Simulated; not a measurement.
# B2O3 (Cmc2_1): V_O (site 1), q = +1

Wanted: the geometry of V_O (site 1) at charge +1 in B2O3 (Cmc2_1), and the states that it brings. We take a cell of 40 host atoms with 1 O taken out.

Main program and level: unnamed code; plane-wave PAW DFT, PBEsol and PBE0 form with 0.329 exact exchange; relaxation and single points of a defect supercell at fixed charge in a uniform background.

## 1. Starting point

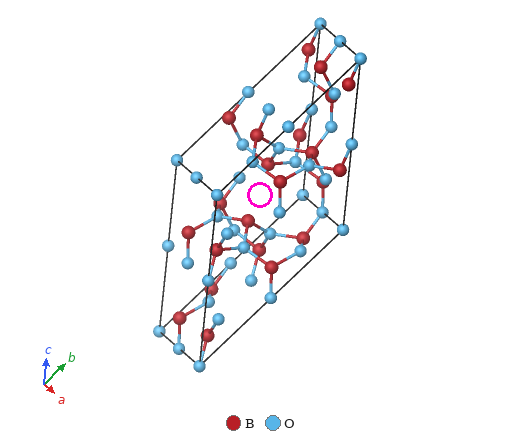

The cell as given, slightly off an axis (boron red, oxygen blue). A ring marks the centre wherever it is empty. Bonds to atoms that aren't drawn are left out. Some periodic images of atoms are drawn too.

The cell holds 39 atoms: 16 B and 23 O. Its edges and angles: a = 6.203 Å, b = 8.851 Å, c = 9.090 Å, α = 40.4°, β = 67.7°, γ = 71.9°. It derives from B2O3 (space group Cmc2_1). Nearest the centre at fractional (0.622, 0.378, 0.622): B8 at 1.38 Å, B10 at 1.38 Å, O30 at 2.37 Å, O35 at 2.37 Å, O34 at 2.41 Å, O28 at 2.41 Å, O25 at 2.44 Å, O37 at 2.44 Å. The cell carries charge +1.

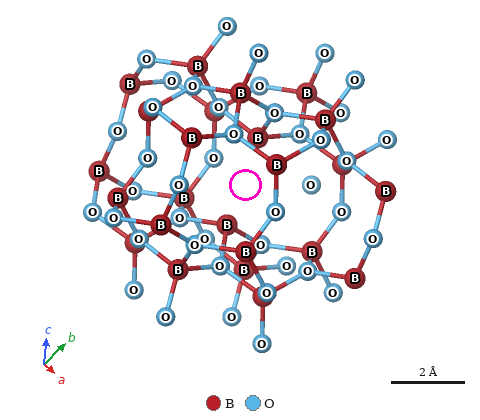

The atoms within 5 Å of the centre. A ring marks the centre wherever it is empty. Bonds to atoms that aren't drawn are left out.

Known beforehand: the electronic dielectric constant, (3.12, 2.97, 3.02), and the static one, (6.32, 6.24, 6.26), from a response run on this crystal (DFPT, PBEsol) at that run's own cell.

The cell's shortest repeat is 6.2 Å.

Spin is on, and the cell's moment is fixed at 1 μB.

## 2. The atoms on their starting sites, PBEsol

The cell holds 1 electron fewer than the neutral one, with a uniform background that keeps it neutral on the whole. The electron count is odd, so at least one spin is unpaired; this run locks the moment at 1 μB.

qp1_M1.ideal/input.yaml reads:

```yaml
crystal:
  lattice:
    - [0.0, -4.62425029, -4.13440522]
    - [7.82613652, 0.0, -4.13440522]
    - [7.82613652, -4.62425029, 0.0]
  atoms:
    - { symbol: B, position: [0.05418, 0.378129, 0.287008] }
    - { symbol: B, position: [0.05418, 0.378129, 0.787008] }
    - { symbol: B, position: [0.55418, 0.878129, 0.287008] }
    - { symbol: B, position: [0.55418, 0.878129, 0.787008] }
    - { symbol: B, position: [0.128129, 0.80418, 0.030683] }
    - { symbol: B, position: [0.128129, 0.80418, 0.530683] }
    - { symbol: B, position: [0.628129, 0.30418, 0.030683] }
    - { symbol: B, position: [0.628129, 0.30418, 0.530683] }
    - { symbol: B, position: [0.462992, 0.469317, 0.19582] }
    - { symbol: B, position: [0.462992, 0.469317, 0.69582] }
    - { symbol: B, position: [0.962992, 0.969317, 0.19582] }
    - { symbol: B, position: [0.962992, 0.969317, 0.69582] }
    - { symbol: B, position: [0.219317, 0.212992, 0.121871] }
    - { symbol: B, position: [0.219317, 0.212992, 0.621871] }
    - { symbol: B, position: [0.719317, 0.712992, 0.121871] }
    - { symbol: B, position: [0.719317, 0.712992, 0.621871] }
    - { symbol: O, position: [0.127588, 0.372402, 0.127598] }
    - { symbol: O, position: [0.127588, 0.372402, 0.627598] }
    - { symbol: O, position: [0.627588, 0.872402, 0.127598] }
    - { symbol: O, position: [0.627588, 0.872402, 0.627598] }
    - { symbol: O, position: [0.122402, 0.877588, 0.122412] }
    - { symbol: O, position: [0.122402, 0.877588, 0.622412] }
    - { symbol: O, position: [0.622402, 0.377588, 0.122412] }
    - { symbol: O, position: [0.622402, 0.377588, 0.622412] }
    - { symbol: O, position: [0.460547, 0.120849, 0.169746] }
    - { symbol: O, position: [0.460547, 0.120849, 0.669746] }
    - { symbol: O, position: [0.960547, 0.620849, 0.169746] }
    - { symbol: O, position: [0.960547, 0.620849, 0.669746] }
    - { symbol: O, position: [0.370849, 0.710547, 0.498859] }
    - { symbol: O, position: [0.370849, 0.710547, 0.998859] }
    - { symbol: O, position: [0.870849, 0.210547, 0.498859] }
    - { symbol: O, position: [0.870849, 0.210547, 0.998859] }
    - { symbol: O, position: [0.080254, 0.001141, 0.289453] }
    - { symbol: O, position: [0.080254, 0.001141, 0.789453] }
    - { symbol: O, position: [0.580254, 0.501141, 0.289453] }
    - { symbol: O, position: [0.580254, 0.501141, 0.789453] }
    - { symbol: O, position: [0.251141, 0.330254, 0.379151] }
    - { symbol: O, position: [0.251141, 0.330254, 0.879151] }
    - { symbol: O, position: [0.751141, 0.830254, 0.379151] }
    - { symbol: O, position: [0.751141, 0.830254, 0.879151] }
  supercell: [1, 1, 1]
  defects: [{ vacancy: 23 }]
total_charge: 1
basis:
  ecutwfc: 420
  xc_grid: 2
hamiltonian:
  xc: pbesol
kpoints:
  mp_grid: { grid: [1, 1, 1] }
magnetization:
  spin_polarized: true
  initial_magnetization: 1
  spin_locking: { lock_magnetization: hard }
scf:
  occupations: { method: fermi_dirac, width: 0.01 }
  max_iter: 100
output:
  forces: true
  charged_corrections:
    epsilon: [3.12, 2.97, 3.02]
    static_epsilon: [6.32, 6.24, 6.26]
    defect_position: [0.622402, 0.377588, 0.622412]
  eigenvalues: true
checkpoint:
  write: "../qp1_M1.ideal.run"
  compress: false
  write_wavefunctions: false
  write_every: 100000
```

Command:

```console
$ dft run input.yaml --threads 4 --pin off --max-ram 9420MiB --backend cpu --events-out ev --progress --plain --runs-dir out
```

Numbers of over 12 decimals in the logs are rounded to 6 here.

Output:

```text
[... repeated set-up lines and file paths are left out, and long positions are rounded to six places ...]
Warning: the atoms were moved onto the symmetric positions of the space group found under crystal.symmetry.tolerance 1.0e-5 (fractional; [...]
Engine: dft, aarch64-unknown-linux-gnu
Pseudopotentials: kind: paw
Pseudopotential: B, paw, valence charge 3, recommended cutoff 420 eV (normal), B.paw
Pseudopotential: O, paw, valence charge 6, recommended cutoff 420 eV (normal), O.paw
Functional definition: PBEsol
  exchange = pbesol_x
  correlation = pbesol_c
Crystal: 39 atoms, lattice volume = 299.248 Å³
Basis set: ecut = 420 eV, 5865 PW (Γ), exchange–correlation on 90×120×128 points (8 copies of the dense FFT grid, shifted against one another)
Bands: 132, of which v1, the nominal top of the filled ones, is band 93 counted from 1 (92 counted from 0)
Symmetry: 2 space group operations
Space group: Cm (ITA 8), of the structure as read, at distance tolerance 6.7e-5 Å
Magnetic group: BNS 8.32 (UNI 39), of the structure as read, at distance tolerance 6.7e-5 Å
k-points: 1
Non-local potential: B, projectors of the file, l = 0: 2, l = 1: 2, l = 2: 1
Non-local potential: O, projectors of the file, l = 0: 2, l = 1: 2, l = 2: 1
PAW form: soft (Blöchl's): semilocal exchange-correlation on the pseudo side does not see the compensation charge
PAW frozen core: B, regenerated for the run's functional, and the local potential with it (the file was generated under x = pbe(κ = 0.804, μ = 0.219515), c = pbe(β = 0.066725))
PAW frozen core: O, regenerated for the run's functional, and the local potential with it (the file was generated under x = pbe(κ = 0.804, μ = 0.219515), c = pbe(β = 0.066725))
PAW one-centre angular grid: B, 110 points (default); XC on 64 Gauss nodes
PAW one-centre angular grid: O, 110 points (default); XC on 64 Gauss nodes
Initial density: superposition of atomic densities (chi_scale 0.1, normalization cell, long waves kept (reshape's long-wave potential 0.21 eV rms))
Starting moments: Σ|m| = 1 μB on 39 of 39 sites
Initial wavefunctions: pseudopotential atomic-orbital guess
Functional: x = pbesol(κ = 0.804, μ = 0.123457), c = pbesol(β = 0.046)
SCF iter   1: F=—  HF=-15394.150762 eV  |F-HF|=—  |Δ(HF+E_count)|=         —  Δρ=6.81e-2 (↑6.53e-2 ↓6.81e-2)  dr2=4.12e1  dr2_m=1.70e-1  M=1.000 μB ∫|m|=1.010 μB  β_m=0.30  ethr=3.10e-3  ⟨swp⟩=6.0  Hψ=1132  notcnv=0  defer=1
preconditioner: auto → Resta (q_TF=auto, 2.518 Å⁻¹)  ε∞=3.2  [insulator: Δε(μ)=3.327 eV  Ē_g=19.702 eV  σ=0.010 eV  W_gap=1.00  n_scr=86 (ndim 8)  ℏωp=29.2 eV  f_vac=0.013  D(μ)=0.00/eV (n_scr^D=0)  ε∞_Penn≈3.2]
spin=Collinear: Resta preconditioning applied to the charge; magnetization (m = ρ↑ − ρ↓) channel mixes plain (no charge-response kernel on spin).
SCF iter   2: F=—  HF=-15384.737073 eV  |F-HF|=—  |Δ(HF+E_count)|=    9.41e0  Δρ=3.67e-2 (↑3.51e-2 ↓3.67e-2)  dr2=1.14e1  dr2_m=8.22e-2  M=1.000 μB ∫|m|=1.009 μB  β_m=0.45  ethr=3.10e-3  ⟨swp⟩=2.5  Hψ=467  notcnv=0  defer=71
SCF iter   3: F=—  HF=-15381.923712 eV  |F-HF|=—  |Δ(HF+E_count)|=    2.81e0  Δρ=1.36e-2 (↑1.35e-2 ↓1.36e-2)  dr2=1.11e0  dr2_m=1.07e-2  M=1.000 μB ∫|m|=1.030 μB  β_m=0.68  ethr=3.10e-3  ⟨swp⟩=3.0  Hψ=424  notcnv=0  defer=70
SCF iter   4: F=—  HF=-15381.794571 eV  |F-HF|=—  |Δ(HF+E_count)|=   1.29e-1  Δρ=1.47e-3 (↑1.47e-3 ↓1.40e-3)  dr2=2.13e-2  dr2_m=1.51e-4  M=1.000 μB ∫|m|=1.039 μB  β_m=0.76  ethr=6.03e-4  ⟨swp⟩=3.0  Hψ=495  notcnv=0  defer=71
SCF iter   5: F=—  HF=-15381.804921 eV  |F-HF|=—  |Δ(HF+E_count)|=   1.04e-2  Δρ=6.92e-4 (↑6.47e-4 ↓6.92e-4)  dr2=3.76e-3  dr2_m=1.88e-5  M=1.000 μB ∫|m|=1.038 μB  β_m=0.81  ethr=1.15e-5  ⟨swp⟩=3.0  Hψ=360  notcnv=0  defer=71
SCF iter   6: F=—  HF=-15381.807389 eV  |F-HF|=—  |Δ(HF+E_count)|=   2.47e-3  Δρ=3.22e-4 (↑3.22e-4 ↓3.21e-4)  dr2=9.33e-4  dr2_m=2.28e-6  M=1.000 μB ∫|m|=1.038 μB  β_m=0.72  ethr=2.03e-6  ⟨swp⟩=2.0  Hψ=386  notcnv=0  defer=71
SCF iter   7: F=—  HF=-15381.807451 eV  |F-HF|=—  |Δ(HF+E_count)|=   6.19e-5  Δρ=6.40e-5 (↑6.05e-5 ↓6.40e-5)  dr2=5.45e-5  dr2_m=3.26e-7  M=1.000 μB ∫|m|=1.037 μB  β_m=0.86  ethr=5.04e-7  ⟨swp⟩=2.0  Hψ=384  notcnv=0  defer=71
SCF iter   8: F=—  HF=-15381.807599 eV  |F-HF|=—  |Δ(HF+E_count)|=   1.48e-4  Δρ=2.85e-5 (↑2.85e-5 ↓2.82e-5)  dr2=8.28e-6  dr2_m=1.54e-8  M=1.000 μB ∫|m|=1.037 μB  β_m=0.85  ethr=2.94e-8  ⟨swp⟩=2.0  Hψ=425  notcnv=0  defer=71
SCF iter   9: F=—  HF=-15381.807603 eV  |F-HF|=—  |Δ(HF+E_count)|=   4.17e-6  Δρ=1.54e-5 (↑1.51e-5 ↓1.54e-5)  dr2=2.09e-6  dr2_m=4.23e-9  M=1.000 μB ∫|m|=1.037 μB  β_m=0.76  ethr=4.47e-9  ⟨swp⟩=2.0  Hψ=378  notcnv=0  defer=71
SCF iter  10: F=—  HF=-15381.807604 eV  |F-HF|=—  |Δ(HF+E_count)|=   2.10e-7  Δρ=2.47e-6 (↑2.44e-6 ↓2.47e-6)  dr2=7.13e-8  dr2_m=5.15e-10  M=1.000 μB ∫|m|=1.037 μB  β_m=0.88  ethr=5.41e-11  ⟨swp⟩=16.0  Hψ=1872  notcnv=0
SCF iter  11: F=-15381.807604 eV  HF=-15381.807604 eV  |F-HF|=3.26e-9  |Δ(HF+E_count)|=   1.42e-7  Δρ=1.29e-6 (↑1.29e-6 ↓1.28e-6)  dr2=1.55e-8  dr2_m=2.48e-11  M=1.000 μB ∫|m|=1.037 μB  ethr=3.85e-11  ⟨swp⟩=5.0  Hψ=824  notcnv=0
SCF 1 converged in 11 iterations: F = -15381.807604 eV  dr2 = 1.55e-8
  greatest PAW one-centre occupation: 0.860 electrons in one spin orbital (limit 2), on the O atom at site 17 (counted from 0), in its partial waves of l = 0
SCF converged after 11 iterations
Stability checked in part: among states of this total moment the steps that led to this state did not find it unstable. No probe was made; neither looks for a lower state of another moment (fixed_total_moment; see scf.lower_state_search)
Magnetization: 1.0000 μB (93.0000 up, 92.0000 down)
Absolute magnetization: 1.0392 μB (∫|ρ↑−ρ↓|, with the PAW one-centre terms)
Spin contamination: 0.0030 ħ² per cell (⟨S²⟩ above its minimum at these occupations)
Per-site moments (μB) at R_I (Å): [(0.000374202, 0.569596), (-0.00021527, 0.569596), (-0.000316338, 0.569596), [... 36 left out ...]
Free energy (F): -15381.807604 eV
Harris-Foulkes:  -15381.807604 eV  (|F-HF|=3.26e-9)
Internal energy: -15381.807604 eV  (E = F + TS)
E sigma→0 (E₀):  -15381.807604 eV
Fermi energy:    6.489971 (↑ 8.118275, ↓ 6.309932) eV
--- Per-component energies (eV) ---
  E_band       = -479.634423
  E_kinetic    = 4837.167218
  E_local      = -9789.691877  (includes V_loc(G=0)·N_el)
  E_nonlocal   = 1292.954352
  E_hartree    = 3403.162257
  E_xc         = -2168.335621
  E_vxc        = -2736.235838  (∫ρ·V_xc dr)
  E_paw        = -4733.278070  (= ΣΔE_a)
  E_vpaw       = -890.205767  (= ΣTr[D̂ρ^β])
  E_aug_tail   = 0.059093  (compensation charges beyond the density's cutoff)
  E_ewald      = -8224.891952
  E_core_change = 1.046997  (= ΣΔE_core)
  E_smearing   = -0.000000  (= −TS)
  E_closure    = -0.000000  (closes the sum)
  E_deformation_potential = 14.876539  (in the stress; not in F)
  Σ components = -15381.807604   (vs F -15381.807604, Δ=0.00e0)
--- Forces (eV/Å), atoms counted from 1 ---
  atom   1  B     -0.29356559     0.14917761    -0.88388956
  atom   2  B      0.03825092     0.53746274     0.29152563
  atom   3  B      0.16394378     0.13389144    -0.64645179
  [... 4 atoms left out ...]
  atom   8  B     -3.29711614     1.20757606     0.78985343
  [... 1 atom left out ...]
  atom  10  B      3.29711614     1.20757606     0.78985343
  [... 4 atoms left out ...]
  atom  15  B     -0.16394378     0.13389144    -0.64645179
  [... 9 atoms left out ...]
  atom  25  O      1.14681000    -0.35361123    -1.65506150
  [... 2 atoms left out ...]
  atom  28  O     -1.36344905    -1.64074979     0.19705272
  [... 1 atom left out ...]
  atom  30  O      2.01358262     0.81718211     0.56007219
  [... 3 atoms left out ...]
  atom  34  O      1.36344905    -1.64074979     0.19705272
  atom  35  O     -2.01358262     0.81718211     0.56007219
  [... 1 atom left out ...]
  atom  37  O     -1.14681000    -0.35361123    -1.65506150
  [... 2 atoms left out ...]
  max |Σ_I F_I| component: 1.05e-5 eV/Å
--- Charged-cell corrections in eV (Makov–Payne, q = +1.000 e, ε = [3.120, 2.970, 3.020] of the electrons, [6.320, 6.240, 6.260] with the ions) ---
  F (periodic)     = -15381.807604  (uncorrected; the corrections below are reported, never added to it)
  E_corr1          = +0.992966  (monopole, q²α_M/2ε̄L, of the cell on which ε is isotropic)
  F Makov-Payne    = n/a  (the rows are of the electrons' constant alone; dft place-levels tells what screens the charge)
  no potential alignment in this run, which stands beside a crystal: run the host's input off dft write-host-input, and read the two finished runs by dft place-levels (neither reads a slab, a wire or a sheet, whose cell leaves a vacuum)
--- Band table (eV) ---
  k-point 0 ↑: bands = ["-16.4744", "-16.1452", "-14.6689", "-14.6306", [... 124 left out ...] "18.9461", "19.0158", "19.2156", "19.2439"]
  k-point 0 ↓: bands = ["-16.4476", "-16.1154", "-14.6331", "-14.5932", [... 124 left out ...] "18.9747", "19.0776", "19.2475", "19.2895"]
```

Elapsed: 3.6 s, on 4 threads of Arm Neoverse V1, shared host; peak memory 0.6 GiB; 13 s of CPU time.

The largest moments in the atoms' spheres: B10 0.08, B8 0.08, O25 0.04, O37 0.04, O28 0.03, O34 0.03 μB.

(Part 1 of 3 ends here.)

[Logs are printed without paths, hosts, clocks, repeated set-up lines and the standing remarks that a program may print on its own settings, such as how far it seeks lower states.]

[Hosts, paths, dates, database ids (printed as entryN), source tags and the programs' standing remarks are cut or masked in the printed files.]

[A defect's name tells the site on which it was built; relaxed atoms can leave that site.]

[For some hosts the program warned that the k-mesh of the response run may be too coarse for force constants and the static dielectric constant; such warnings are not shown here.]
